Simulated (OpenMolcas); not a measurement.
## Run report: Co²⁺, multiconfigurational calculation

Co²⁺, among 6 point charges of −1.5 e at 1.6 Å, octahedron (Oh), whose field is part of the energies. Computed at this level: state-averaged SS-CASPT2, IPEA shift 0.25, imaginary shift 0.1 hartree, closed shells 3s 3p correlated, active space 7 electrons in the shell 3d, basis ANO-RCC-VDZP, DKH2 scalar Hamiltonian, spin-orbit coupling by RASSI with atomic mean-field integrals (OpenMolcas).

## The input
```
&GATEWAY
Coord
1

Co 0.0 0.0 0.0
Basis=ANO-RCC-VDZP
Group=XYZ
NoMove
AngMom=0.0 0.0 0.0
AMFI
XField
3 Angstrom 0
1.600000 0.000000 0.000000 -1.500000
0.000000 1.600000 0.000000 -1.500000
0.000000 0.000000 1.600000 -1.500000
&SEWARD
&RASSCF
FileOrb=start.orb
Symmetry=1
Spin=4
nActEl=7 0 0
Inactive=3 6
Ras2=5 0
CIRoot=10 10 1
SDav=10
CIMx=300
Iter=120 100
PrWF=0.3
OrbListing=Nothing
MaxOrb=0
>>> COPY $Project.JobIph JOB001
&RASSCF
FileOrb=start.orb
Symmetry=1
Spin=2
nActEl=7 0 0
Inactive=3 6
Ras2=5 0
CIRoot=40 40 1
SDav=40
CIMx=300
Iter=120 100
PrWF=0.3
OrbListing=Nothing
MaxOrb=0
>>> COPY $Project.JobIph JOB002
&RASSI
NrOfJobIphs=2 10 40
1 2 3 4 5 6 7 8 9 10
1 2 3 4 5 6 7 8 9 10 11 12 13 14 15 16 17 18 19 20 21 22 23 24 25 26 27
28 29 30 31 32 33 34 35 36 37 38 39 40
IphNames
JOB001
JOB002
EJob
SpinOrbit
DIPRint=1.0
SOCoupling=1000.0
Subsets=2
Property=9
'ANGMOM' 1 'ANGMOM' 2 'ANGMOM' 3 'MLTPL  1' 1 'MLTPL  1' 2 'MLTPL  1' 3
'AMFI' 1 'AMFI' 2 'AMFI' 3
SOProperty=3
'ANGMOM' 1 'ANGMOM' 2 'ANGMOM' 3
>>> COPY JOB001 $Project.JobIph
&CASPT2
Multistate=10 1 2 3 4 5 6 7 8 9 10
NoMult
Frozen=2 3
IPEA=0.25
Imaginary=0.1
MaxIter=60
WThr=0.0 0.3 0.05
PrWF=0.5
NoMix
>>> COPY JOB002 $Project.JobIph
&CASPT2
Multistate=40 1 2 3 4 5 6 7 8 9 10 11 12 13 14 15 16 17 18 19 20 21 22
23 24 25 26 27 28 29 30 31 32 33 34 35 36 37 38 39 40
NoMult
Frozen=2 3
IPEA=0.25
Imaginary=0.1
MaxIter=60
WThr=0.0 0.3 0.05
PrWF=0.5
NoMix
```

The file start.orb holds starting orbitals from an earlier step. A driver script formed the levels outside the program, from RASSI's spin-orbit matrix and the CASPT2 energies (for multi-state variants, the effective Hamiltonian), averaged over the components of each term or state. The log and the time are those of the CASPT2 step.

Hardware: 1 thread of Arm Neoverse V2, 112 GiB of memory available, shared host.

Launched with:
```bash
OMP_NUM_THREADS=1 MOLCAS_MEM=1689 MOLCAS_PROJECT=a pymolcas a.inp > a.log  # once for each step of the input, in one work folder
```

## The program's output (extracts)
```
--- CASPT2 ---
Orbital specifications:
      -----------------------

      Symmetry species                           1   2
                                                ag  au
      Frozen orbitals                            2   3
      Inactive orbitals                          1   3
      Active orbitals                            5   0
      Secondary orbitals                         7  13
      Deleted orbitals                           0   0
      Number of basis functions                 15  19
Type of calculation                        SS-CASPT2
      Fock operator                              state-specific
      IPEA shift                                 0.25
      Real shift                                 0.00
      Imaginary shift                            0.10
      The input orbitals will be transformed to quasi-canonical
Reference energy:       -1397.0303132678
      E2 (Non-variational):      -0.4097940643
      Shift correction:          -0.0001911217
      E2 (Variational):          -0.4099851860
      Total energy:           -1397.4402984538
      Residual norm:              0.0000001796
      Reference weight:           0.93153
      Contributions to the CASPT2 correlation energy
      Active & Virtual Only:         -0.1759852018
      One Inactive Excited:          -0.1719265483
      Two Inactive Excited:          -0.0618823142
Reference energy:       -1397.0303132678
      E2 (Non-variational):      -0.4087446095
      Shift correction:          -0.0002210993
      E2 (Variational):          -0.4089657088
      Total energy:           -1397.4392789766
      Residual norm:              0.0000001920
      Reference weight:           0.93181
      Contributions to the CASPT2 correlation energy
      Active & Virtual Only:         -0.1752670402
      One Inactive Excited:          -0.1717099084
      Two Inactive Excited:          -0.0617676609
::    CASPT2 Root  1     Total energy:  -1397.44029845
::    CASPT2 Root  2     Total energy:  -1397.43927898
::    CASPT2 Root  3     Total energy:  -1397.43927461
::    CASPT2 Root  4     Total energy:  -1397.39291132
::    CASPT2 Root  5     Total energy:  -1397.39285189
::    CASPT2 Root  6     Total energy:  -1397.39111773
::    CASPT2 Root  7     Total energy:  -1397.33632259
::    CASPT2 Root  8     Total energy:  -1397.32786989
::    CASPT2 Root  9     Total energy:  -1397.32785960
::    CASPT2 Root 10     Total energy:  -1397.32786134
--- CASPT2 ---
Orbital specifications:
      -----------------------

      Symmetry species                           1   2
                                                ag  au
      Frozen orbitals                            2   3
      Inactive orbitals                          1   3
      Active orbitals                            5   0
      Secondary orbitals                         7  13
      Deleted orbitals                           0   0
      Number of basis functions                 15  19
Type of calculation                        SS-CASPT2
      Fock operator                              state-specific
      IPEA shift                                 0.25
      Real shift                                 0.00
      Imaginary shift                            0.10
      The input orbitals will be transformed to quasi-canonical
Reference energy:       -1396.9660706922
      E2 (Non-variational):      -0.4161216514
      Shift correction:          -0.0001897166
      E2 (Variational):          -0.4163113680
      Total energy:           -1397.3823820602
      Residual norm:              0.0000003322
      Reference weight:           0.93228
      Contributions to the CASPT2 correlation energy
      Active & Virtual Only:         -0.1792431498
      One Inactive Excited:          -0.1731277497
      Two Inactive Excited:          -0.0637507520
Reference energy:       -1396.9660706920
      E2 (Non-variational):      -0.4161885715
      Shift correction:          -0.0001935731
      E2 (Variational):          -0.4163821446
      Total energy:           -1397.3824528365
      Residual norm:              0.0000001394
      Reference weight:           0.93223
      Contributions to the CASPT2 correlation energy
      Active & Virtual Only:         -0.1792495638
      One Inactive Excited:          -0.1731872197
      Two Inactive Excited:          -0.0637517880
::    CASPT2 Root  1     Total energy:  -1397.38238206
::    CASPT2 Root  2     Total energy:  -1397.38245284
::    CASPT2 Root  3     Total energy:  -1397.35432953
::    CASPT2 Root  4     Total energy:  -1397.35433012
::    CASPT2 Root  5     Total energy:  -1397.35423822
::    CASPT2 Root  6     Total energy:  -1397.34947845
::    CASPT2 Root  7     Total energy:  -1397.34947840
::    CASPT2 Root  8     Total energy:  -1397.34748578
::    CASPT2 Root  9     Total energy:  -1397.32391518
::    CASPT2 Root 10     Total energy:  -1397.33516641
::    CASPT2 Root 11     Total energy:  -1397.33516631
::    CASPT2 Root 12     Total energy:  -1397.33430145
::    CASPT2 Root 13     Total energy:  -1397.30482915
::    CASPT2 Root 14     Total energy:  -1397.30482919
::    CASPT2 Root 15     Total energy:  -1397.30489785
::    CASPT2 Root 16     Total energy:  -1397.30020052
::    CASPT2 Root 17     Total energy:  -1397.30020057
::    CASPT2 Root 18     Total energy:  -1397.29814003
::    CASPT2 Root 19     Total energy:  -1397.29470758
::    CASPT2 Root 20     Total energy:  -1397.29412448
::    CASPT2 Root 21     Total energy:  -1397.27623083
::    CASPT2 Root 22     Total energy:  -1397.27633490
::    CASPT2 Root 23     Total energy:  -1397.27633489
::    CASPT2 Root 24     Total energy:  -1397.26377452
::    CASPT2 Root 25     Total energy:  -1397.26377460
::    CASPT2 Root 26     Total energy:  -1397.26372959
::    CASPT2 Root 27     Total energy:  -1397.26109235
::    CASPT2 Root 28     Total energy:  -1397.26074857
::    CASPT2 Root 29     Total energy:  -1397.23878415
::    CASPT2 Root 30     Total energy:  -1397.23878407
```

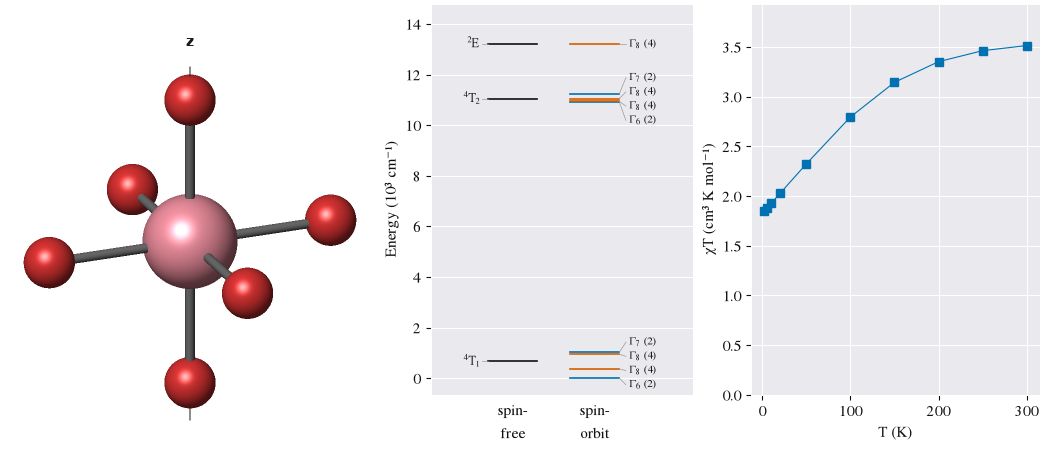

Fig. 1: Co²⁺ (3d⁷) among 6 point charges of −1.5 e at 1.6 Å, arranged as: octahedron (Oh), with its levels and susceptibility. Labels give the representation in O, Td, D4 or D3 as the site allows (double group for half-integer spin) where it could be assigned and, in brackets, the degeneracy; spin-free states, where drawn, share the zero of the spin-orbit levels. Powder susceptibility by Van Vleck's formula. The ground level is Γ₆, a Kramers doublet, 100 % from states of spin multiplicity 4. Its principal g values are 4.41, 4.41 and 4.41, isotropic. The next level lies at 359 cm⁻¹ (Γ₈). The lowest spin-free state is ⁴T₁, from the free-ion F term; of the same spin there follows at 10,400 cm⁻¹ (⁴T₂) above it. χT is 1.85 cm³ K mol⁻¹ at 2 K and 3.51 at 300 K, an effective moment of 5.30 μB.

## Summary

- outcome: converged; degenerate states are split by up to 452 cm⁻¹
- energy of the lowest spin-free term: −1397.43962 hartree
- energy of the lowest spin-orbit level: −1397.44265 hartree
- CASPT2 correlation energy: −0.4093 hartree
- largest spread among components of a term: 452.2 cm⁻¹
- lowest reference weight: 0.925
- wall time: 2.6 s

## Remarks

The components of ²T1, which symmetry makes degenerate, are split by 452 cm⁻¹ in CASPT2, and those of 7 more by over 50 cm⁻¹. This is an artefact; the levels of such states rest on averages and are uncertain by about as much. Limits: point charges lack covalency, field too small at true ligand charges; small active space favours high spin, ground spin may be wrong.
